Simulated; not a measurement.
**TaAgO3 (Pm-3m): comparison of functionals at one structure, by script**

A script is to give a comparison of functionals at one structure; the system is TaAgO3 (Pm-3m).

All numbers are computed with the Python package of the program. The levels of theory stand in the script.

## Step 1: The system

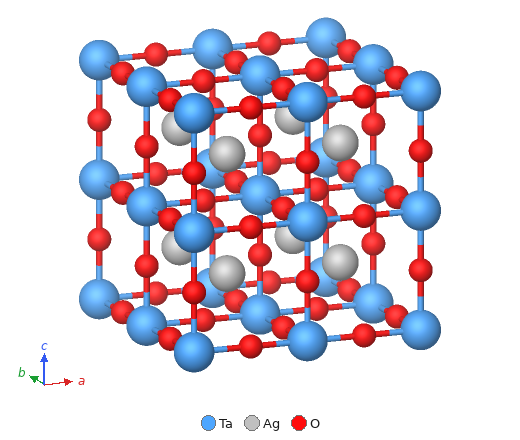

The structure that the script starts from, seen slightly off an axis (tantalum blue, silver light grey, oxygen red). 2×2×2 cells are drawn. Atoms on cell faces are repeated.

No structure file is read: the coordinates are typed or built in the script.

## Step 2: The code

taago3_xc.py reads:

```python
import csv

import dft as az

crystal = (
    az.Lattice.cubic(3.99937)
    .space_group(221)
    .atom("Ta", [0.0, 0.0, 0.0])
    .atom("Ag", [0.5, 0.5, 0.5])
    .atom("O", [0.0, 0.0, 0.5])
)

calc = crystal.calculation()
calc = calc.kpoints(4, 4, 4, center="gamma")
calc = calc.occupations("fermi_dirac")
calc = calc.forces()
calc = calc.stress()

rows = []
for value in ["pbesol", "blyp", "lda"]:
    r = calc.functional(value).run().report
    rows.append((value, r["free_energy_ev"] / len(r["lattice"]["sites"]), r["n_iterations"], sum(r["stress_gpa"][i][i] for i in range(3)) / 3, max(abs(f) for row in r["forces_ev_ang"] for f in row), r["n_kpoints"]))

with open("xc.csv", "w", newline="") as handle:
    writer = csv.writer(handle)
    writer.writerow(["functional", "F/atom (eV)", "iterations", "P (GPa)", "max component (eV/A)", "k-points"])
    writer.writerows([round(v, 5) if isinstance(v, float) else v for v in row] for row in rows)
print(open("xc.csv").read())
```

## Step 3: The input behind the calls

The package turns the script's settings into the engine's input (first run):

```yaml
crystal:
  lattice:
    bravais: cubic
    a: 3.99937
  space_group: 221
  atoms:
    - { symbol: Ta, position: [0.0, 0.0, 0.0] }
    - { symbol: Ag, position: [0.5, 0.5, 0.5] }
    - { symbol: O, position: [0.0, 0.0, 0.5] }
kpoints:
  mp_grid:
    grid: [4, 4, 4]
    shift: [0.0, 0.0, 0.0]
hamiltonian:
  xc: pbesol
scf:
  occupations:
    method: fermi_dirac
output:
  forces: true
  stress: true
```

## Step 4: The run

Command:

```
$ python taago3_xc.py
```

The program printed:

```text
DeckWarning: basis.ecutwfc = 420 eV, auto-derived from the records' recommended cutoffs: set by Ta (normal level)
functional,F/atom (eV),iterations,P (GPa),max component (eV/A),k-points
pbesol,-3802.69228,7,-7.37005,0.0,10
blyp,-3854.59888,7,4.53658,0.0,10
lda,-3761.72205,7,-12.60016,0.0,10
```

(Warnings from the package without file and line.)

It took 5.5 s on 1 thread of Arm Neoverse V1, shared host; peak memory 0.38 GiB.

## Step 5: Inputs of later runs

The engine's inputs for the other runs:

Run 2, against run 1:

```diff
@@ -15 +15 @@
-  xc: pbesol
+  xc: blyp
```

Run 3, against run 1:

```diff
@@ -15 +15 @@
-  xc: pbesol
+  xc: lda
```

## Step 6: The runs side by side

The 3 runs, in the order started:

| run | functional | energy (eV/atom) | pressure (GPa) | SCF cycles | CPU time (s) |
| --- | --- | --- | --- | --- | --- |
| 1 | pbesol | -3802.6923 | -7.37 | 7 | 1.5 |
| 2 | blyp | -3854.5989 | 4.54 | 7 | 1.4 |
| 3 | lda | -3761.7221 | -12.60 | 7 | 1.2 |

Energies are free energies F = E - TS of the smeared occupations. Totals hang on method, basis and potentials, so only like runs compare.

## Step 7: Summary of results

```
             quantity                          value
        runs compared                              3
pressure at this cell  -12.6 (lda) to 4.5 GPa (blyp)
```

**Reading.** From lowest to highest: LDA (-12.6 GPa), PBEsol (-7.4 GPa) and BLYP (4.5 GPa). At a fixed cell a lower pressure usually means a smaller equilibrium volume, so LDA prefers the smallest cell and BLYP the largest. Caveats:
- Spin is left out of this run.
- Forces vanish by symmetry here and test nothing.
- Pressure is positive in compression.
- Spin-orbit coupling, which matters for elements this heavy, is left out.
- This cell is a computed structure, which may not be the phase found in nature.
- Total energies of different functionals can't be compared; pressures, moments and gaps at this one structure can.
